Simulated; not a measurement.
**Ce: density, localisation and related maps**

Input

```
crystal:
  lattice:
    - [0.051612, 2.5806, 2.5806]
    - [2.5806, 0.051612, 2.5806]
    - [2.632212, 2.632212, 0.0]
  atoms:
    - { symbol: Ce, position: [0.0, 0.0, 0.0], spin: 1.0 }
hamiltonian:
  xc: pbesol
  pseudopotentials: { kind: paw }
magnetization:
  spin_polarized: true
kpoints:
  mp_grid: { grid: [8, 8, 8] }
scf:
  occupations: { method: fermi_dirac, width: 0.05 }
output:
  forces: true
  stress: true
  eigenvalues: true
  write_density: true
  write_potential: true
  elf: true
  volumetric_format: npy
```

Launched as:

```sh
dft run input.yaml --threads 2 --pin off --max-ram 5632MiB --backend cpu --events-out ev --progress --plain --runs-dir out
```

Below, planes, directions and counts refer to the conventional cell (a = 3.58 Å, b = 3.72 Å, c = 5.16 Å, α = 90.00°, β = 90.00°, γ = 90.00°).

Space group Immm; computed pressure about −7 GPa in this cell; the SCF solution may not be the lowest one; no Hubbard U on the f states and no spin–orbit coupling; spin-polarised.

Level of theory: Kohn-Sham DFT of a periodic cell, PBEsol, built-in PAW.

The density is the valence pseudo-density of a PAW calculation; it isn't the true density close to the nuclei.

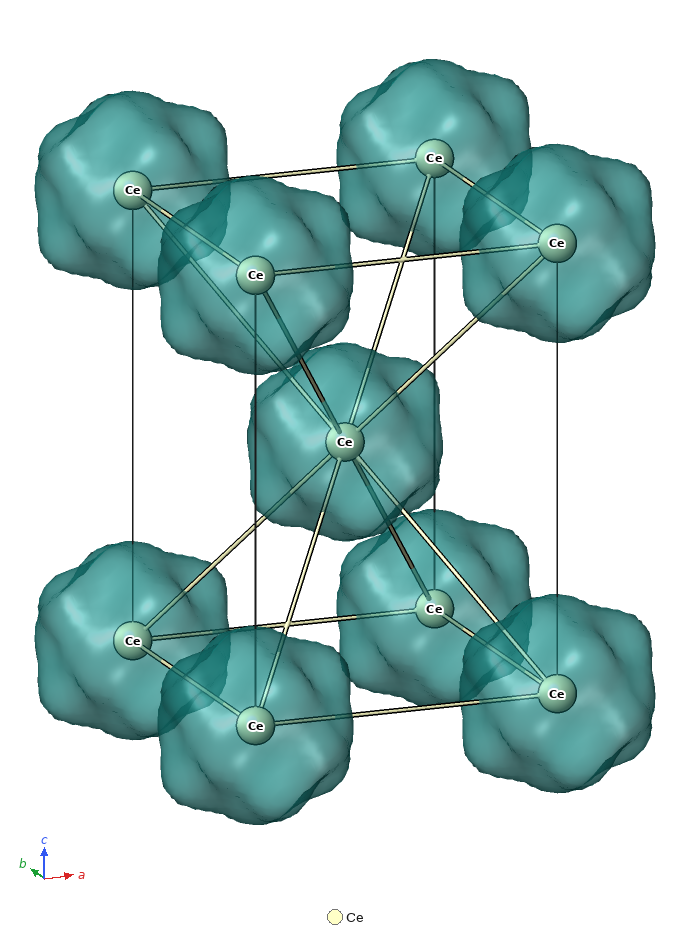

Figure 1. Isosurfaces of the spin density at +0.02 (teal) and −0.02 e/Å³ (pink), seen slightly off an axis. Sticks mark near contacts.

Question: Where is the spin, and how is it ordered?

Answer: The spin density sits on Ce: +0.8 μB (×2) in one cell of 2 atoms: parallel moments, as they must be, since the calculation's own cell holds one magnetic site. The cell of the calculation (1 atoms) carries 0.9 μB of net spin moment. Only one sign reaches the isovalue.

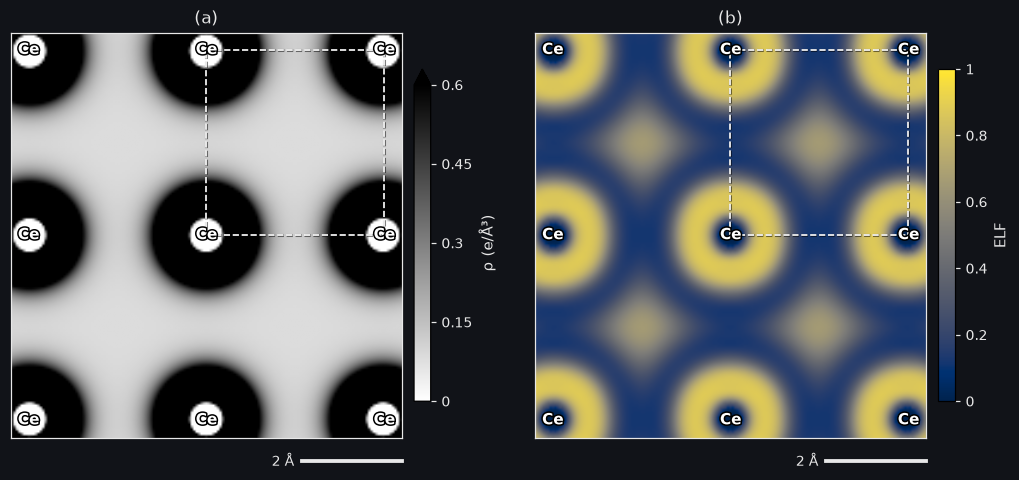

Figure 2. (a) valence electron density; (b) electron localisation function on the (001) plane of the conventional cell.

Question: Read the bonding off the picture.

Answer:
- The plane passes through Ce nuclei.
- Ce–Ce (3.58 Å): ρ is about 0.11 e/Å³ halfway; the ELF is about 0.10 at the midpoint; no localised pair shows between them.
- Ce–Ce (3.72 Å): the density is about 0.1 e/Å³ at the midpoint; the ELF is about 0.10 at the midpoint; no localised pair shows between them.
- Between the atoms the lowest density in this plane is 0.08 e/Å³.
- The features right at Ce lie inside the PAW spheres, where the map follows smoothed inner orbitals and isn't to be read closely.

The PBEsol single point behind this took 7.9 s of wall time on 2 threads of Arm Neoverse V2, with a peak memory of 0.41 GiB. The host was shared, so the time is rough. The program was a development build.
